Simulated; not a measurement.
# Electron bands of ScF₃

ScF₃ in the cubic space group Pm3̄m; a = 4.012 Å. The bands below were calculated with the LDA functional (a plane-wave cutoff of 420 eV and 6 × 6 × 6 k-points). Dots are the computed points. Zero is the top of the valence band.

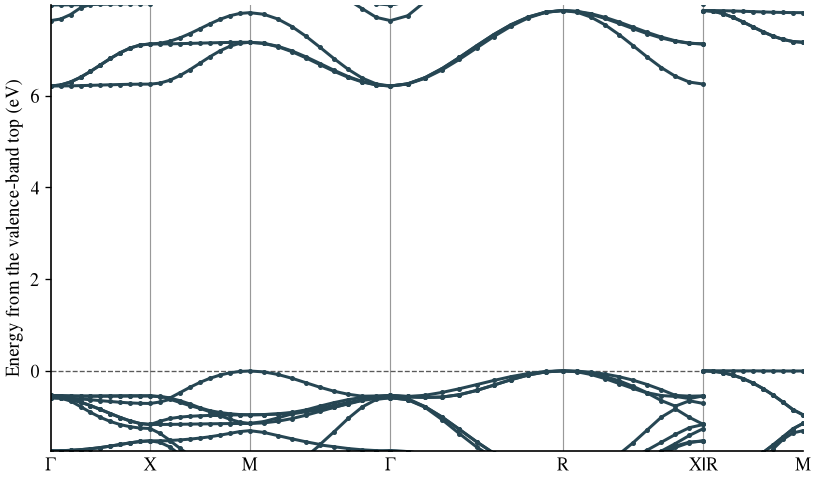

**Where on the path is the highest filled state?** At R. Another maximum, at M, lies only 4 meV lower.

**Where is the bottom of the conduction band?** At Γ.

**Is the gap on this path direct, and how large is it?** Indirect, 6.21 eV; the smallest vertical gap is 6.75 eV.

LDA as a rule gives too small a gap, so the measured one is probably larger.

Measured cost: 1.9 s on 4 threads of Arm Neoverse V2, shared host (SCF and bands, LDA, ScF3, 4 atoms, k-mesh 6×6×6, cutoff 420 eV).
